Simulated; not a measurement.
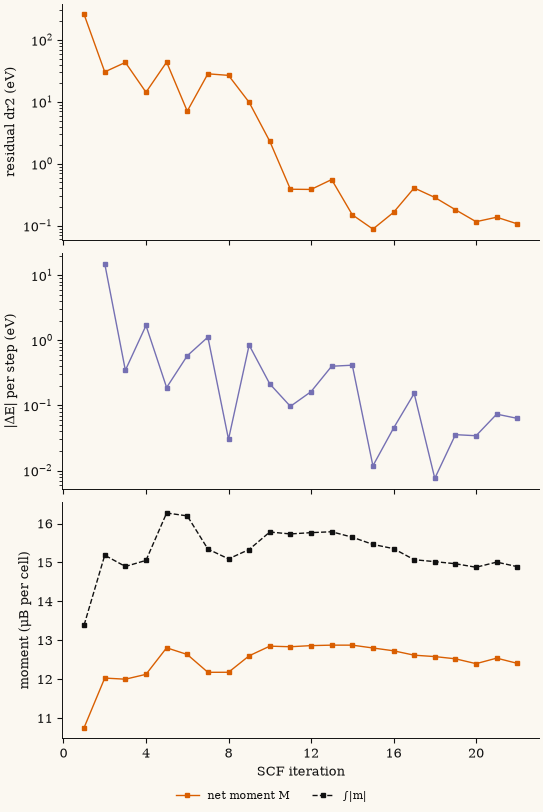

The plot shows the SCF iterations of a calculation: density residual dr2, step-to-step change of the Harris–Foulkes energy, magnetic moments. dr2 is the charge part; the magnetisation has a residual of its own.

Program: an electronic-structure code.

```
crystal:
  lattice:
    - [5.7828934738, 5.600089418, 0.1290400544]
    - [5.7828934738, -5.600089418, 0.1290400544]
    - [-0.1584752638, 0.0, -8.3953926151]
  atoms:
    - { symbol: Lu, position: [0.2302669867, 0.2359928065, 0.802897941] }
    - { symbol: La, position: [0.8916303041, 0.560579757, 0.8034978036] }
    - { symbol: Lu, position: [0.5645763144, 0.898969554, 0.7995615092] }
    - { symbol: La, position: [0.7656633228, 0.7674669954, 0.1960845975] }
    - { symbol: Lu, position: [0.4380137967, 0.1036006132, 0.1974376616] }
    - { symbol: La, position: [0.1037513158, 0.4355753203, 0.1942161907] }
    - { symbol: V, position: [0.5026548141, 0.4998188899, -0.0013950381], spin: 1.69 }
    - { symbol: V, position: [0.1678479925, 0.8317412775, -0.0054603109], spin: 1.69 }
    - { symbol: V, position: [0.8310382363, 0.167196332, 0.0101352908], spin: 1.69 }
    - { symbol: V, position: [0.0075321333, 0.000350031, 0.5044349728], spin: 2.08 }
    - { symbol: V, position: [0.6699905051, 0.3324223736, 0.501647672], spin: 2.08 }
    - { symbol: V, position: [0.3331312649, 0.6679953602, 0.5002580121], spin: 2.08 }
    - { symbol: Se, position: [0.9512325815, 0.9557494827, 0.7984954387] }
    - { symbol: Se, position: [0.6213645496, 0.2899450708, 0.7989623401] }
    - { symbol: Se, position: [0.2865957869, 0.6211229976, 0.8011867276] }
    - { symbol: Se, position: [0.0472697348, 0.0487069298, 0.1966271674] }
    - { symbol: Se, position: [0.7062160939, 0.377539397, 0.1952196363] }
    - { symbol: Se, position: [0.3802547324, 0.7130095898, 0.2025246366] }
    - { symbol: Se, position: [0.641269185, 0.6378093782, 0.5342338892] }
    - { symbol: Se, position: [0.3070853126, 0.9763068483, 0.5349343407] }
    - { symbol: Se, position: [0.9730038369, 0.3112582427, 0.5324847756] }
    - { symbol: Se, position: [0.3564975837, 0.3579062487, 0.4641190787] }
    - { symbol: Se, position: [0.0237449652, 0.689296682, 0.4692063858] }
    - { symbol: Se, position: [0.6921005028, 0.0226111627, 0.4681701344] }
    - { symbol: O, position: [0.6628751983, 0.6674152582, 0.9422710825] }
    - { symbol: O, position: [0.327295872, 0.9977885011, 0.9409336458] }
    - { symbol: O, position: [0.9983274074, 0.3335705397, 0.9409771767] }
    - { symbol: O, position: [0.3330205542, 0.3315722969, 0.0610245673] }
    - { symbol: O, position: [-0.0018371048, 0.6695254734, 0.0553433253] }
    - { symbol: O, position: [0.6672319627, 0.0005957179, 0.0567179292] }
basis:
  ecutwfc: 420
kpoints:
  mp_grid: { grid: [4, 4, 4] }
hamiltonian:
  xc: pbesol
  hubbard: { sites: [{ species: V, l: d, u_eff: 3.0 }] }
scf:
  occupations: { method: gaussian, width: 0.05 }
  lower_state_search: "off"
output:
  forces: true
  stress: true
  eigenvalues: true
  populations: true
  write_density: true
  write_potential: true
  elf: true
  volumetric_format: npy
magnetization:
  spin_polarized: true
relax:
  adjacent_minimum: "off"
  f_tol: 0.03
  max_steps: 45
  cell: { stress_tol: 0.2 }
```

Command:
```bash
dft run input.yaml --threads 8 --pin off --max-ram 14336MiB --backend cpu --events-out ev --progress --plain --runs-dir out
```

### How did this run end?

It was still iterating, at step 22, when the time limit ended it. The residual comes down slowly and unevenly, and has reached only 0.11 when the run stops. The program keeps the magnetisation out of the quasi-Newton mixer until iteration 9 and then restarts the mixer with it.

### What is the residual at the start and at the end?

It starts near 260 and ends near 0.11 eV.

### What happens to the magnetisation?

The net moment goes from 10.8 to 12.4 μB per cell, though in an unconverged run this needn't be final.

Time and hardware: the PBEsol+U cell relaxation behind this (30 atoms in its input) was stopped at its time limit after 3.2 min of wall time on 8 threads of Intel Xeon 6975P-C (Granite Rapids), with a peak memory of 12 GiB. The host was shared with other jobs. The program was a development build.
